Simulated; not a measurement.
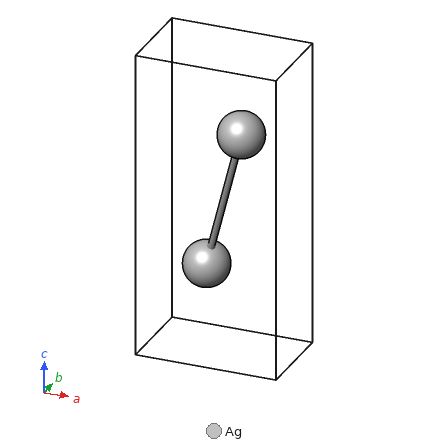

System: Ag, space group P6_3/mmc (No. 194). The picture shows the cell.

Starting cell:
```yaml
crystal:
  lattice:
    - [2.93418, 0.00000, 0.00000]
    - [-1.46709, 2.54107, 0.00000]
    - [0.00000, 0.00000, 4.79908]
  atoms:
    - { symbol: Ag, position: [0.33333, 0.66667, 0.25000] }
    - { symbol: Ag, position: [0.66667, 0.33333, 0.75000] }
```

Method: biaxial strain in the xy plane and strain along z of a crystal, fractional coordinates fixed, by plane-wave density functional theory with PAW datasets, free energies less that of the undisturbed cell. Level: PBE, no spin polarisation.

- wave cutoff: 420 eV
- k mesh: 24×24×12
- occupations: Gaussian
- smearing width: 0.15 eV
- k shift: (0, 0, 0) (mesh steps)
- start: relaxed

Describe the result: the map of the energy change over strain zz and strain xx = yy. The grid: strain zz −0.08, 0, 0.08 ; strain xx = yy −0.08, 0, 0.08.

At the origin the energy is lower than all eight neighbouring grid points, so a minimum lies at or close to the given structure. The energy change is least, 0 meV/atom, at strain zz of 0 and strain xx = yy of 0, and largest, 430 meV/atom, at strain zz of −0.08 and strain xx = yy of −0.08. Near the origin the softest direction lies along strain zz, turned by about 21° so that strain xx = yy takes the opposite sign; the curvature across the valley is 4.9 times that along it.

Energy change (meV/atom); rows strain xx = yy, columns strain zz:
|  | −0.08 | 0 | 0.08 |
| --- | --- | --- | --- |
| −0.08 | 430 | 213 | 169 |
| 0 | 70 | 0 | 41 |
| 0.08 | 80 | 110 | 204 |

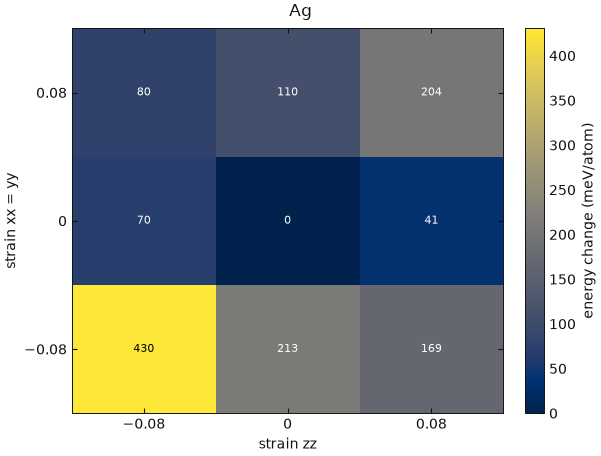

Run times: 9 of the runs behind this (PBE single point; inputs of 2 atoms) took 9.2 to 14 s of wall time each (median 10 s), on 2 threads of Intel Xeon Platinum 8259CL (Skylake/Cascade Lake). Launch command: `dft run input.yaml --threads 2 --pin off --max-ram 5120MiB --backend cpu --events-out ev --progress --plain --runs-dir out`. The hosts were shared with other jobs. The program was a development build.
